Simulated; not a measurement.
# As_F in MgF₂: formation energy and charge states

As on an F site (As_F) in MgF₂ (P4₂/mnm), in a supercell of 72 atoms. The total energies were computed with PBEsol. Formation energies are given with chemical potentials of the pure elements. For F that is the F-rich limit. Other conditions shift all charge states alike, by an amount that depends on the compounds of As too. Each straight piece belongs to one charge state, whose charge is the slope; dots mark the transition levels.

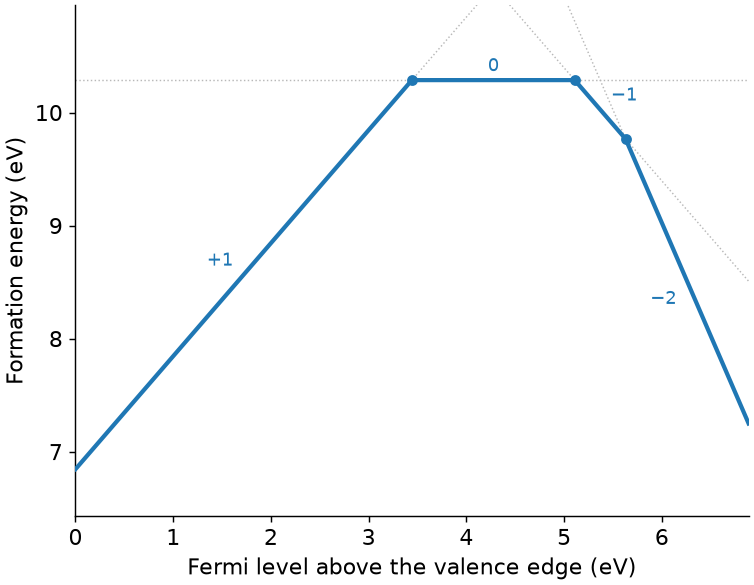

From the valence edge to the conduction edge the lowest charge state goes +1 → 0 → −1 → −2. The transition levels are ε(+1/0) = 3.44 eV, ε(0/−1) = 5.11 eV and ε(−1/−2) = 5.63 eV, counted from the valence edge.

| charge state | formation energy at the valence edge (eV) | at the conduction edge (eV) |
| --- | --- | --- |
| +1 | 6.85 | 13.73 |
| 0 | 10.29 | 10.29 |
| −1 | 15.40 | 8.51 |
| −2 | 21.03 | 7.25 |

Charge states from +1 to −2 were run. The corrections for finite cell size reach 0.77 eV. The gap of 6.89 eV is that of PBEsol, which is as a rule too small; with a hybrid functional levels can move by an eV or more too. The chemical potential of As is that of the pure element; where a compound with the host's elements holds it more firmly, the true limit is lower, which raises all these energies alike and leaves the levels alone.

Wall times in the study that this comes from, which may hold more runs than are used here, all on 4 threads of Arm Neoverse V1, shared host:

| run | level | formula | atoms | charge | k-mesh | cutoff | runs | wall time |
| --- | --- | --- | --- | --- | --- | --- | --- | --- |
| relaxation of atoms | PBEsol | Mg24AsF47 | 72 | -2 | 1×1×1 | 420 eV | 1 | 2.9 min |
| relaxation of atoms | PBEsol, spin-polarised | Mg24AsF47 | 72 | -1 | 1×1×1 | 420 eV | 1 | 4.2 min |
| relaxation of atoms | PBEsol | Mg24AsF47 | 72 | 0 | 1×1×1 | 420 eV | 1 | 3.7 min |
| relaxation of atoms | PBEsol, spin-polarised | Mg24AsF47 | 72 | 0 | 1×1×1 | 420 eV | 1 | 3.6 min |
| relaxation of atoms | PBEsol, spin-polarised | Mg24AsF47 | 72 | +1 | 1×1×1 | 420 eV | 2 | 5.5 to 11 min each |
| relaxation of atoms | PBEsol | MgF2 | 18 | 0 | 2×2×1 | 420 eV | 1 | 2.4 s |
| SCF and bands | PBEsol | MgF2 | 6 | 0 | 6×6×9 | 420 eV | 2 | 3.2 to 3.5 s each |
| SCF, from a saved state | PBEsol | Mg24AsF47 | 72 | -2 | 2×2×2 | 420 eV | 1 | 94 s |
| SCF, from a saved state | PBEsol | Mg24AsF47 | 72 | 0 | 2×2×2 | 420 eV | 5 | 1.7 to 3.4 min each |
| SCF and fields at the nuclei, from a saved state | PBEsol, spin-polarised | Mg24AsF47 | 72 | -1 | 2×2×2 | 420 eV | 1 | 4.5 min |
| SCF and fields at the nuclei, from a saved state | PBEsol, spin-polarised | Mg24AsF47 | 72 | 0 | 2×2×2 | 420 eV | 1 | 3.9 min |
| SCF and fields at the nuclei, from a saved state | PBEsol, spin-polarised | Mg24AsF47 | 72 | +1 | 2×2×2 | 420 eV | 2 | 3.1 to 3.5 min each |
| SCF | PBEsol | MgF2 | 18 | 0 | 4×4×2 | 420 eV | 1 | 1.7 s |
| place-levels (post-processing) | PBEsol | Mg24AsF47 | 72 | 0 | – | – | 1 | 0.8 s |

Each time is that of one step. Some steps read the files of earlier runs, which need not all be listed here.
